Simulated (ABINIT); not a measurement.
Two runs on BP (F-43m).

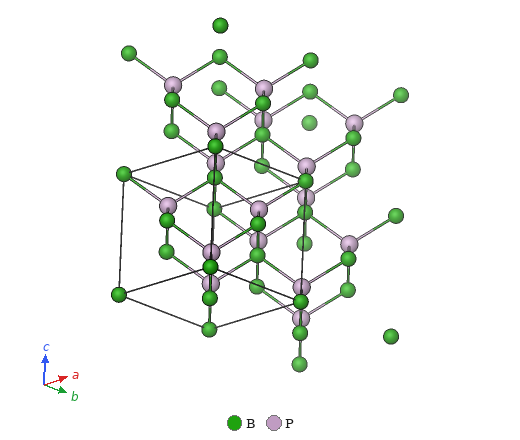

The structure (boron green, phosphorus pink). Bonds to atoms that aren't drawn are left out. 1×2×2 conventional cells are drawn. Some periodic images of atoms are drawn too.

```
B P
1.0
     0.00000    2.26900    2.26900
     2.26900    0.00000    2.26900
     2.26900    2.26900    0.00000
B P
1 1
Cartesian
  0.0000 0.0000 0.0000
  1.1345 1.1345 1.1345
```

The cell and positions come from the Crystallography Open Database and are kept as given unless a step says otherwise.

The first (ABINIT, G0W0 on PBE, norm-conserving files, 4×4×4 mesh, 17 bands, screening to 87.1 eV, Godby-Needs plasmon pole) moved the gap on the mesh from 1.35 eV to 1.86 eV.

Q: What gap does the second give (ABINIT, QSGW on PBE, norm-conserving files, 4×4×4 mesh, 17 bands, screening to 87.1 eV, Godby-Needs plasmon pole, carried to self-consistency)?

2.12 eV, that is +0.26 eV from the first. Updating levels and orbitals weakens the screening, and without vertex terms the gap overshoots.

A denser mesh or path gives a starting gap of 1.26 eV: the GW mesh misses a band edge, so its gaps are not the fundamental one.

The 4×4×4 mesh is coarse for this cell, which bears on the long-range parts of exchange and screening.

Wall times in the study that this comes from, which may hold more runs than are used here (ABINIT, PBE, BP, 2 atoms, cutoff 34 Ha), all on 4 MPI ranks of Arm Neoverse V2, shared host:

| run | k-mesh | bands | screening cutoff | frequencies | runs | wall time |
| --- | --- | --- | --- | --- | --- | --- |
| SCF | 8×8×8 | – | – | – | 1 | 3.3 s |
| states at fixed density | 4×4×4 | 21 | – | – | 1 | 2.1 s |
| screening | 4×4×4 | 17 | 3.2 Ha | plasmon pole | 1 | 2.2 s |
| G0W0 self-energy | 4×4×4 | 17 | 3.2 Ha | plasmon pole | 1 | 1.9 s |
| QSGW self-energy, one cycle | 4×4×4 | 17 | 3.2 Ha | plasmon pole | 3 | 9.4 s each |
| screening, one cycle | 4×4×4 | 17 | 3.2 Ha | plasmon pole | 4 | 1.7 to 2.1 s each |

Each time is that of one step. Some steps read the files of earlier runs, which need not all be listed here.

[Paths, hosts, dates, memory and timing lines, banners, echoed tables and standing remarks are left out of the program output.]

[Logs are printed without paths, hosts, clocks, repeated set-up lines and the standing remarks that a program may print on its own settings, such as how far it seeks lower states.]

[Runs of the session that timed out or met a known fault of the program may be left out.]

[Hosts, paths, dates, database ids (printed as entryN), source tags and the programs' standing remarks are cut or masked in the printed files.]

[G0W0 gaps are taken among the corrected bands and points alone; a level outside them can change the order at an edge.]

[Where the unnamed code stands beside ABINIT at settings called matched, ABINIT's density can come from a denser mesh and the files from another edition; pairs whose starting gaps differed by over 0.03 eV were left out, so agreement reads better than it is.]
